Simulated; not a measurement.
# Cd2HgSe3: one candidate of a structure search, part 2 of 3

Aim: relax a trial structure of Cd2HgSe3 and see where it ends.

DFT PBE, scalar-relativistic, plane waves, PAW. Earlier steps stand in the parts before.

## 3. Rough relaxation on the coarse mesh

input.yaml

```yaml
crystal:
  lattice:
    - [-2.11168613, 2.11168613, 8.95912548]
    - [2.11168613, -2.11168613, 8.95912548]
    - [2.11168613, 2.11168613, -8.95912548]
  atoms:
    - { symbol: Cd, position: [0.83333333, 0.83333333, 0.0] }
    - { symbol: Cd, position: [0.16666667, 0.16666667, 0.0] }
    - { symbol: Hg, position: [0.5, 0.5, 0.0] }
    - { symbol: Se, position: [0.25, 0.75, 0.5] }
    - { symbol: Se, position: [0.58333333, 0.08333333, 0.5] }
    - { symbol: Se, position: [0.91666667, 0.41666667, 0.5] }
basis:
  ecutwfc: 420
kpoints:
  mp_grid: { grid: [6, 6, 6] }
hamiltonian:
  xc: pbe
scf:
  occupations: { method: gaussian, width: 0.1 }
  lower_state_search: "off"
output:
  forces: true
  stress: true
  eigenvalues: true
relax:
  adjacent_minimum: "off"
  f_tol: 0.04
  max_steps: 70
  cell: { stress_tol: 0.4 }
```

The run is started by

```console
dft run input.yaml --threads 1 --pin off --max-ram 2560MiB --backend cpu --events-out ev --progress --plain --runs-dir out
```

The log of the run:

```text
Warning: RAYON_NUM_THREADS=1 ignored (pool sized by the plan → 1); use --threads N
basis.fft_grid_basis auto: the FFT boxes are laid along the combinations [[1, 0, 1], [0, 1, 1], [0, 0, 1]] of the cell's own vectors, 4.223, 4.223 and 9.444 Å long. The dense box has 30×30×64 points. Along the cell's own vectors, as sized, it would have 64×64×64, 4.55 times as many. Of the 8 symmetry operations that the crystal satisfies within crystal.symmetry.tolerance (time reversal apart; of a slab, those that keep its plane) the dense box along the cell's own vectors carries 8, and the one as laid loses 6 of those. basis.fft_grid_basis: typed keeps the cell's own vectors: state it where this run's energies or levels are differenced outside the engine with another run's, or held beside a run that keeps those vectors.
Engine: dft, aarch64-unknown-linux-gnu
Pseudopotentials: kind: paw
Pseudopotential: Cd, paw, valence charge 20, recommended cutoff 420 eV (normal), Cd.paw
Pseudopotential: Hg, paw, valence charge 20, recommended cutoff 420 eV (normal), Hg.paw
Pseudopotential: Se, paw, valence charge 16, recommended cutoff 420 eV (normal), Se.paw
Functional definition: PBE
  parameter kappa = 0.804
  parameter beta = 0.06672455060314922
  exchange = pbe_x(kappa = kappa, mu = beta*pi^2/3)
  correlation = pbe_c(beta = beta)
Crystal: 6 atoms, lattice volume = 159.803 Å³
Basis set: ecut = 420 eV, 3097 PW (Γ), FFT grids on a1+a3, a2+a3, a3, exchange–correlation on 60×60×128 points (8 copies of the dense FFT grid, shifted against one another)
Bands: 65, of which v1, the nominal top of the filled ones, is band 54 counted from 1 (53 counted from 0)
Symmetry: 8 space group operations
Space group: I-4m2 (ITA 119), of the structure as read, at distance tolerance 5.4e-5 Å
k-points: 30 of 216 (time reversal used)
Non-local potential: Cd, projectors of the file, l = 0: 3, l = 1: 2, l = 2: 2, l = 3: 1
Non-local potential: Hg, projectors of the file, l = 0: 3, l = 1: 2, l = 2: 2, l = 3: 1
Non-local potential: Se, projectors of the file, l = 0: 2, l = 1: 2, l = 2: 3, l = 3: 1
PAW form: soft (Blöchl's): semilocal exchange-correlation on the pseudo side does not see the compensation charge
PAW one-centre angular grid: Cd, 590 points (default); XC on 64 Gauss nodes
PAW one-centre angular grid: Hg, 590 points (default); XC on 64 Gauss nodes
PAW one-centre angular grid: Se, 590 points (default); XC on 64 Gauss nodes
Initial density: superposition of atomic densities (neutral atoms: chi_scale 0, normalization atom), corrected by the library's trained network
Initial wavefunctions: pseudopotential atomic-orbital guess
Functional: x = pbe(κ = 0.804, μ = 0.2195149727645171), c = pbe(β = 0.06672455060314922)
SCF iter   1: F=—  HF=-46732.116823 eV  |F-HF|=—  |Δ(HF+E_count)|=         —  Δρ=9.38e-4  dr2=2.36e-3  ethr=1.77e-3  ⟨swp⟩=5.7  Hψ=6659  notcnv=0  defer=25
preconditioner: auto → Resta (q_TF=auto, 2.556 Å⁻¹)  ε∞=4.3  [insulator: Δε(μ)=0.154 eV  Ē_g=11.878 eV  σ=0.100 eV  W_gap=0.70  n_scr=50 (ndim 8)  ℏωp=21.6 eV  f_vac=0.185  D(μ)=0.10/eV (n_scr^D=0)  ε∞_Penn≈4.3]
SCF iter   2: F=—  HF=-46732.119079 eV  |F-HF|=—  |Δ(HF+E_count)|=   2.26e-3  Δρ=5.23e-4  dr2=7.69e-4  ethr=2.19e-6  ⟨swp⟩=2.1  Hψ=3212  notcnv=0  defer=35
SCF iter   3: F=—  HF=-46732.119159 eV  |F-HF|=—  |Δ(HF+E_count)|=   8.02e-5  Δρ=2.59e-4  dr2=9.06e-5  ethr=7.12e-7  ⟨swp⟩=2.0  Hψ=2660  notcnv=0  defer=35
SCF iter   4: F=—  HF=-46732.119199 eV  |F-HF|=—  |Δ(HF+E_count)|=   4.03e-5  Δρ=1.10e-4  dr2=2.26e-5  ethr=8.39e-8  ⟨swp⟩=2.0  Hψ=3316  notcnv=0  defer=35
SCF iter   5: F=—  HF=-46732.119222 eV  |F-HF|=—  |Δ(HF+E_count)|=   2.28e-5  Δρ=4.18e-5  dr2=3.81e-6  ethr=2.09e-8  ⟨swp⟩=2.0  Hψ=3069  notcnv=0  defer=35
SCF iter   6: F=—  HF=-46732.119227 eV  |F-HF|=—  |Δ(HF+E_count)|=   5.00e-6  Δρ=1.36e-5  dr2=2.63e-7  ethr=3.52e-9  ⟨swp⟩=2.0  Hψ=3069  notcnv=0  defer=35
SCF iter   7: F=-46732.119227 eV  HF=-46732.119227 eV  |F-HF|=3.89e-8  |Δ(HF+E_count)|=   1.77e-7  Δρ=5.86e-6  dr2=4.30e-8  ethr=9.26e-11  ⟨swp⟩=9.3  Hψ=8818  notcnv=0
SCF 1 converged in 7 iterations: F = -46732.119227 eV  dr2 = 4.30e-8
relax step   1: F+E_penalty+E_count = -46732.11922692 eV  Δ(F+E_penalty+E_count) = +0.000e0 eV  max|allowed force component| = 2.245e-1 eV/Å  Δτ_max = 0.0000 Å  P = +7.104 GPa  Ω = 159.803 Å³  (7 SCF iters, dr2 threshold 1.00e-7 eV, accepted)
Crystal: 6 atoms, lattice volume = 183.711 Å³
Basis set: ecut = 420 eV, 3679 PW (Γ), FFT grids on a1+a3, a2+a3, a3, exchange–correlation on 60×60×128 points (8 copies of the dense FFT grid, shifted against one another)
Initial density: handed on by an earlier stage of this run
Initial wavefunctions: those handed on with the density
iter 1 solved again at ethr=1.67e-4 eV; its pass at ethr=3.10e-3 eV (dr2=1.80e-1 eV) is discarded
SCF iter   1: F=—  HF=-46732.560560 eV  |F-HF|=—  |Δ(HF+E_count)|=         —  Δρ=5.58e-3  dr2=1.80e-1  ethr=1.67e-4  ⟨swp⟩=1.9  Hψ=10328  notcnv=0
preconditioner: auto → Resta (q_TF=auto, 2.497 Å⁻¹)  ε∞=4.2  [insulator: Δε(μ)=0.603 eV  Ē_g=11.228 eV  σ=0.100 eV  W_gap=0.79  n_scr=50 (ndim 8)  ℏωp=20.1 eV  f_vac=0.233  D(μ)=0.23/eV (n_scr^D=0)  ε∞_Penn≈4.2]
SCF iter   2: F=—  HF=-46732.520316 eV  |F-HF|=—  |Δ(HF+E_count)|=   4.02e-2  Δρ=2.69e-3  dr2=2.62e-2  ethr=1.66e-4  ⟨swp⟩=2.4  Hψ=2487  notcnv=0
SCF iter   3: F=—  HF=-46732.515405 eV  |F-HF|=—  |Δ(HF+E_count)|=   4.91e-3  Δρ=8.44e-4  dr2=2.37e-3  ethr=2.42e-5  ⟨swp⟩=2.0  Hψ=3871  notcnv=0  defer=123
SCF iter   4: F=—  HF=-46732.514984 eV  |F-HF|=—  |Δ(HF+E_count)|=   4.21e-4  Δρ=4.82e-4  dr2=7.73e-4  ethr=2.19e-6  ⟨swp⟩=2.0  Hψ=3179  notcnv=0  defer=123
SCF iter   5: F=—  HF=-46732.515355 eV  |F-HF|=—  |Δ(HF+E_count)|=   3.71e-4  Δρ=1.71e-4  dr2=9.54e-5  ethr=7.15e-7  ⟨swp⟩=2.0  Hψ=2597  notcnv=0  defer=123
SCF iter   6: F=—  HF=-46732.515520 eV  |F-HF|=—  |Δ(HF+E_count)|=   1.64e-4  Δρ=7.65e-5  dr2=1.19e-5  ethr=8.84e-8  ⟨swp⟩=2.0  Hψ=2747  notcnv=0  defer=123
SCF iter   7: F=—  HF=-46732.515542 eV  |F-HF|=—  |Δ(HF+E_count)|=   2.28e-5  Δρ=2.40e-5  dr2=1.01e-6  ethr=1.11e-8  ⟨swp⟩=2.0  Hψ=3059  notcnv=0  defer=123
SCF iter   8: F=-46732.515544 eV  HF=-46732.515544 eV  |F-HF|=1.74e-7  |Δ(HF+E_count)|=   1.82e-6  Δρ=6.49e-6  dr2=8.96e-8  ethr=5.56e-10  ⟨swp⟩=10.6  Hψ=10551  notcnv=0
SCF 2 converged in 8 iterations: F = -46732.515544 eV  dr2 = 8.96e-8
relax step   2: F+E_penalty+E_count = -46732.51554431 eV  Δ(F+E_penalty+E_count) = -3.963e-1 eV  max|allowed force component| = 8.763e-2 eV/Å  Δτ_max = 0.0414 Å  P = -0.760 GPa  Ω = 183.711 Å³  energy of the carried Pulay correction = -4.699e-3 eV  (8 SCF iters, dr2 threshold 6.00e-7 eV, accepted)
Crystal: 6 atoms, lattice volume = 181.121 Å³
Basis set: ecut = 420 eV, 3583 PW (Γ), FFT grids on a1+a3, a2+a3, a3, exchange–correlation on 60×60×128 points (8 copies of the dense FFT grid, shifted against one another)
iter 1 solved again at ethr=3.41e-6 eV; its pass at ethr=3.10e-3 eV (dr2=3.68e-3 eV) is discarded
SCF iter   1: F=—  HF=-46732.526230 eV  |F-HF|=—  |Δ(HF+E_count)|=         —  Δρ=1.13e-3  dr2=3.69e-3  ethr=3.41e-6  ⟨swp⟩=2.1  Hψ=9758  notcnv=0
preconditioner: auto → Resta (q_TF=auto, 2.503 Å⁻¹)  ε∞=4.2  [insulator: Δε(μ)=0.612 eV  Ē_g=11.313 eV  σ=0.100 eV  W_gap=0.79  n_scr=50 (ndim 8)  ℏωp=20.3 eV  f_vac=0.219  D(μ)=0.23/eV (n_scr^D=0)  ε∞_Penn≈4.2]
SCF iter   2: F=—  HF=-46732.525265 eV  |F-HF|=—  |Δ(HF+E_count)|=   9.66e-4  Δρ=5.24e-4  dr2=5.38e-4  ethr=3.41e-6  ⟨swp⟩=2.0  Hψ=2161  notcnv=0
SCF iter   3: F=—  HF=-46732.525212 eV  |F-HF|=—  |Δ(HF+E_count)|=   5.28e-5  Δρ=1.37e-4  dr2=3.32e-5  ethr=4.98e-7  ⟨swp⟩=2.0  Hψ=3211  notcnv=0
SCF iter   4: F=—  HF=-46732.525219 eV  |F-HF|=—  |Δ(HF+E_count)|=   7.23e-6  Δρ=5.01e-5  dr2=6.23e-6  ethr=3.08e-8  ⟨swp⟩=2.0  Hψ=2761  notcnv=0
SCF iter   5: F=—  HF=-46732.525220 eV  |F-HF|=—  |Δ(HF+E_count)|=   8.62e-7  Δρ=1.74e-5  dr2=9.02e-7  ethr=5.77e-9  ⟨swp⟩=2.0  Hψ=3211  notcnv=0
SCF iter   6: F=-46732.525221 eV  HF=-46732.525220 eV  |F-HF|=2.33e-7  |Δ(HF+E_count)|=   3.16e-7  Δρ=8.08e-6  dr2=2.01e-7  ethr=5.56e-10  ⟨swp⟩=7.2  Hψ=8687  notcnv=0
SCF 3 converged in 6 iterations: F = -46732.525221 eV  dr2 = 2.01e-7
relax step   3: F+E_penalty+E_count = -46732.52522060 eV  Δ(F+E_penalty+E_count) = -9.676e-3 eV  max|allowed force component| = 1.338e-2 eV/Å  Δτ_max = 0.0144 Å  P = -0.174 GPa  Ω = 181.121 Å³  energy of the carried Pulay correction = -4.240e-3 eV  (6 SCF iters, dr2 threshold 6.00e-7 eV, accepted)
Basis set: ecut = 420 eV, 3583 PW (Γ), FFT grids on a1+a3, a2+a3, a3, exchange–correlation on 60×60×144 points (8 copies of the dense FFT grid, shifted against one another)
Initial wavefunctions: pseudopotential atomic-orbital guess (no wavefunctions were taken with the density)
iter 1 solved again at ethr=2.07e-7 eV; its pass at ethr=3.10e-3 eV (dr2=2.24e-4 eV) is discarded
SCF iter   1: F=—  HF=-46732.487678 eV  |F-HF|=—  |Δ(HF+E_count)|=         —  Δρ=9.02e-4  dr2=6.32e-5  ethr=2.07e-7  ⟨swp⟩=3.0  Hψ=11441  notcnv=0
preconditioner: auto → Resta (q_TF=auto, 2.503 Å⁻¹)  ε∞=4.2  [insulator: Δε(μ)=0.616 eV  Ē_g=11.315 eV  σ=0.100 eV  W_gap=0.79  n_scr=50 (ndim 8)  ℏωp=20.3 eV  f_vac=0.219  D(μ)=0.23/eV (n_scr^D=0)  ε∞_Penn≈4.2]
SCF iter   2: F=—  HF=-46732.517031 eV  |F-HF|=—  |Δ(HF+E_count)|=   2.94e-2  Δρ=4.54e-4  dr2=1.14e-5  ethr=5.86e-8  ⟨swp⟩=2.0  Hψ=2762  notcnv=0
SCF iter   3: F=—  HF=-46732.527996 eV  |F-HF|=—  |Δ(HF+E_count)|=   1.10e-2  Δρ=9.00e-5  dr2=9.08e-7  ethr=1.05e-8  ⟨swp⟩=3.6  Hψ=4295  notcnv=0
SCF iter   4: F=—  HF=-46732.528423 eV  |F-HF|=—  |Δ(HF+E_count)|=   4.27e-4  Δρ=1.77e-5  dr2=2.05e-7  ethr=8.41e-10  ⟨swp⟩=2.0  Hψ=3211  notcnv=0
SCF iter   5: F=—  HF=-46732.528437 eV  |F-HF|=—  |Δ(HF+E_count)|=   1.44e-5  Δρ=3.61e-6  dr2=4.13e-8  ethr=1.90e-10  ⟨swp⟩=2.0  Hψ=3211  notcnv=0
SCF iter   6: F=—  HF=-46732.528437 eV  |F-HF|=—  |Δ(HF+E_count)|=   2.10e-7  Δρ=1.14e-6  dr2=4.44e-9  ethr=3.83e-11  ⟨swp⟩=2.0  Hψ=2687  notcnv=0
SCF iter   7: F=-46732.528437 eV  HF=-46732.528437 eV  |F-HF|=1.05e-9  |Δ(HF+E_count)|=   6.08e-9  Δρ=4.11e-7  dr2=4.84e-10  ethr=3.56e-12  ⟨swp⟩=4.2  Hψ=5770  notcnv=0
SCF 4 converged in 7 iterations: F = -46732.528437 eV  dr2 = 4.84e-10
relax step   4: F+E_penalty+E_count = -46732.52843736 eV  Δ(F+E_penalty+E_count) = -3.217e-3 eV  max|allowed force component| = 1.346e-2 eV/Å  Δτ_max = 0.0000 Å  P = -0.190 GPa  Ω = 181.121 Å³  stress off target by 2.03e-1 GPa  SCF on the basis re-selected at this cell (its energy is not comparable with the rows above)  (7 SCF iters)
basis re-selected at this cell: Δ(F+E_penalty+E_count) = -3.217e-3 eV, ΔP = -0.015 GPa vs the last step (what re-selecting the basis moved, of the pressure what is left beyond the Pulay correction that the steps carried, after the strain that the cell walked since its last selection, with what the two solves' SCF thresholds leave and, on support functions, any second-order correction that the steps lacked; it is no measure of the basis error at this ecutwfc). The dense FFT grid was sized anew with the basis: this SCF ran on 30×30×72 points, the steps before it on 30×30×64, so part of this shift can come from that change (see relax.cell in the input reference). This SCF's stress stands 2.03e-1 GPa from its target on what of the cell is left free (relax.cell.stress_tol is 4.00e-1 GPa) and its largest allowed force component is 1.35e-2 eV/Å (relax.f_tol is 4.00e-2 eV/Å): within both
SCF converged after 7 iterations
Free energy (F): -46732.528437 eV
Harris-Foulkes:  -46732.528437 eV  (|F-HF|=1.05e-9)
Internal energy: -46732.527299 eV  (E = F + TS)
E sigma→0 (E₀):  -46732.527868 eV
Entropy (-TS):   -0.001139 eV (-0.190 meV/atom)
Fermi energy:    6.971498 eV
--- Per-component energies (eV) ---
  E_band       = -2741.004011
  E_kinetic    = 1965.424070
  E_local      = -19023.353010  (includes V_loc(G=0)·N_el)
  E_nonlocal   = -1646.419442
  E_hartree    = 8913.055923
  E_xc         = -884.309018
  E_vxc        = -997.050179  (∫ρ·V_xc dr)
  E_paw        = -23845.771351  (= ΣΔE_a)
  E_vpaw       = -865.717766  (= ΣTr[D̂ρ^β])
  E_aug_tail   = -0.000880  (compensation charges beyond the density's cutoff)
  E_ewald      = -12211.153591
  E_smearing   = -0.001139  (= −TS)
  E_closure    = -0.000000  (closes the sum)
  Σ components = -46732.528437   (vs F -46732.528437, Δ=0.00e0)
--- Forces (eV/Å), atoms counted from 1 ---
  atom   1  Cd     0.00000000     0.00000000    -0.00358409
  atom   2  Cd     0.00000000     0.00000000     0.00358409
  atom   3  Hg     0.00000000     0.00000000    -0.00000000
  atom   4  Se    -0.00000000    -0.00000000     0.00000000
  atom   5  Se    -0.00000000     0.00000000    -0.01346157
  atom   6  Se    -0.00000000    -0.00000000     0.01346157
  max |Σ_I F_I| component: 2.52e-17 eV/Å
--- Stress (GPa, compression-positive) ---
       -0.182796      -0.000000       0.000000
       -0.000000      -0.182796       0.000000
        0.000000       0.000000      -0.203081
  P = ⅓ Tr σ = -0.1896 GPa (-1.896 kbar)
--- Band table (eV; the first three rows and the last of 30) ---
  k-point 0: bands = ["-106.9800", "-94.7546", "-94.7546", "-55.8235", "-55.8234", "-55.8231", "-55.8231", "-55.8212", "-55.8212", "-55.4508", "-55.4483", "-55.4483", "-39.9366", "-39.9365", "-39.9360", "-39.9360", "-39.9198", "-39.9198", "-39.9108", "-39.9108", "-39.9071", "-39.9071", "-39.7824", "-39.7818", "-39.7818", "-39.7796", "-39.7790", "-5.5768", "-5.2399", "-5.2115", "-0.9281", "-0.9281", "-0.8797", "-0.8173", "-0.8173", "-0.7511", "-0.7282", "-0.6511", "-0.6258", "-0.5897", "0.6941", "0.6941", "0.8164", "0.9425", "1.1435", "3.2444", "3.8161", "5.4414", "5.4414", "5.5858", "5.5858", "6.8698", "6.9013", "6.9150", "6.9150", "10.0080", "10.2897", "10.4014", "10.6462", "12.7217", "12.7221", "12.7221", "14.6499", "14.8118", "15.1957"]
  k-point 1: bands = ["-106.9800", "-94.7546", "-94.7546", "-55.8235", "-55.8234", "-55.8231", "-55.8231", "-55.8213", "-55.8212", "-55.4508", "-55.4483", "-55.4483", "-39.9365", "-39.9365", "-39.9360", "-39.9360", "-39.9198", "-39.9198", "-39.9108", "-39.9108", "-39.9071", "-39.9071", "-39.7824", "-39.7818", "-39.7818", "-39.7796", "-39.7790", "-5.4650", "-5.2125", "-5.1810", "-0.9027", "-0.8803", "-0.8634", "-0.8449", "-0.7473", "-0.7160", "-0.6870", "-0.6665", "-0.6499", "-0.5002", "0.7040", "0.7332", "0.9782", "0.9993", "1.0948", "2.9359", "3.4643", "4.9809", "5.0494", "5.0644", "5.6596", "5.8174", "6.3885", "6.3995", "8.7854", "10.2460", "10.7079", "11.5547", "11.6775", "11.7999", "13.0951", "13.1594", "13.4858", "13.5000", "15.0186"]
  k-point 2: bands = ["-106.9800", "-94.7546", "-94.7546", "-55.8235", "-55.8234", "-55.8231", "-55.8231", "-55.8213", "-55.8213", "-55.4508", "-55.4484", "-55.4484", "-39.9365", "-39.9365", "-39.9361", "-39.9360", "-39.9198", "-39.9198", "-39.9108", "-39.9108", "-39.9071", "-39.9071", "-39.7823", "-39.7818", "-39.7818", "-39.7796", "-39.7790", "-5.2392", "-5.1591", "-5.1195", "-0.8333", "-0.8274", "-0.8158", "-0.7644", "-0.7125", "-0.6820", "-0.6598", "-0.6353", "-0.6063", "-0.3796", "0.8218", "0.8753", "0.9699", "1.1278", "1.1871", "2.5692", "3.0757", "3.6262", "4.5130", "4.5635", "5.5158", "5.5409", "5.6750", "5.7300", "9.7126", "10.4114", "10.6414", "10.6770", "12.0862", "12.3111", "14.1491", "14.2933", "14.6200", "14.6848", "14.7481"]
  k-point 29: bands = ["-106.9800", "-94.7546", "-94.7546", "-55.8235", "-55.8234", "-55.8230", "-55.8230", "-55.8212", "-55.8212", "-55.4508", "-55.4483", "-55.4483", "-39.9366", "-39.9365", "-39.9360", "-39.9360", "-39.9198", "-39.9198", "-39.9108", "-39.9108", "-39.9071", "-39.9071", "-39.7824", "-39.7818", "-39.7818", "-39.7796", "-39.7790", "-5.4999", "-5.4174", "-5.1118", "-0.9256", "-0.9256", "-0.9007", "-0.8207", "-0.8207", "-0.7668", "-0.7052", "-0.6509", "-0.6260", "-0.5726", "0.6969", "0.6969", "0.8994", "0.9240", "1.1435", "2.7706", "4.7937", "5.1319", "5.1319", "5.3514", "6.2590", "6.2590", "6.5119", "6.5119", "8.6315", "9.0576", "10.1414", "10.2934", "11.5631", "11.7138", "13.4839", "13.4839", "13.4959", "13.4959", "15.4885"]
--- Relaxed structure (3 steps of the walk, 3 accepted, 1 SCFs on fresh bases) ---
  F+E_penalty+E_count = -46732.52843736 eV   max|allowed force component| = 1.346e-2 eV/Å   (the final SCF, on the basis selected at the relaxed cell)
  cell:  # Å, volume = 181.1215 Å³
    - [-2.203497462741664, 2.203497462741664, 9.32577252413245]
    - [2.203497462741664, -2.203497462741664, 9.32577252413245]
    - [2.203497462741664, 2.203497462741664, -9.32577252413245]
  atoms:
    - { symbol: Cd, position: [0.8327211115762455, 0.8327211115762455, 1.7330257697645134e-34] }
    - { symbol: Cd, position: [0.16727888842375466, 0.16727888842375466, -1.084090502734424e-34] }
    - { symbol: Hg, position: [0.5000000000000001, 0.5000000000000001, 1.5072619707715935e-34] }
    - { symbol: Se, position: [0.25000000000000006, 0.75, 0.5] }
    - { symbol: Se, position: [0.5848450489174639, 0.08484504891746394, 0.5] }
    - { symbol: Se, position: [0.9151549510825361, 0.41515495108253614, 0.5] }
```

Wall time 2.5 min (1 thread of Arm Neoverse V2, shared host); peak memory 0.57 GiB.

Relaxation path:

| step | energy from step 1 (eV/cell) | largest force component (eV/Å) | pressure (GPa) | volume (Å³) |
| --- | --- | --- | --- | --- |
| 1 | 0.0000 | 0.2245 | 7.10 | 159.80 |
| 2 | -0.3963 | 0.0876 | -0.76 | 183.71 |
| 3 | -0.4060 | 0.0134 | -0.17 | 181.12 |
| 4 | -0.4092 | 0.0135 | -0.19 | 181.12 |

Step 1 is the start. Step 4 repeats the geometry before it on a plane-wave basis chosen anew for that cell, so its energy need not be comparable with the rows above.

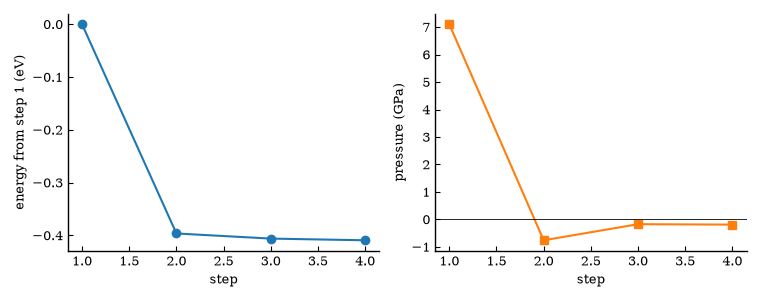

Energy and pressure along the relaxation.

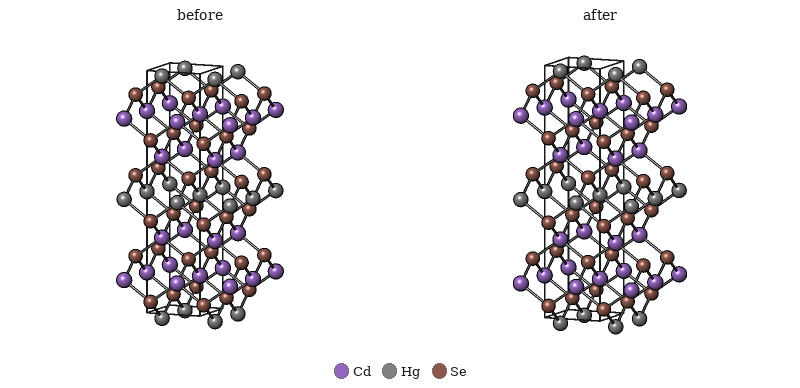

Before and after, at one scale.

Lengths and angles in the start's conventional setting:

|  | before | after | change |
| --- | --- | --- | --- |
| a (Å) | 4.223 | 4.407 | +4.3 % |
| b (Å) | 4.223 | 4.407 | +4.3 % |
| c (Å) | 17.918 | 18.652 | +4.1 % |
| volume (Å³/atom) | 26.63 | 30.19 | +13.3 % |
| shortest distance (Å) | 2.586 | 2.687 | +3.9 % |
| space group (0.01 Å) | I-4m2 | I-4m2 | same |

Forces and stress were held to the start's 8 operations: a distortion of lower symmetry was not tested.

[end of part 2 of 3]
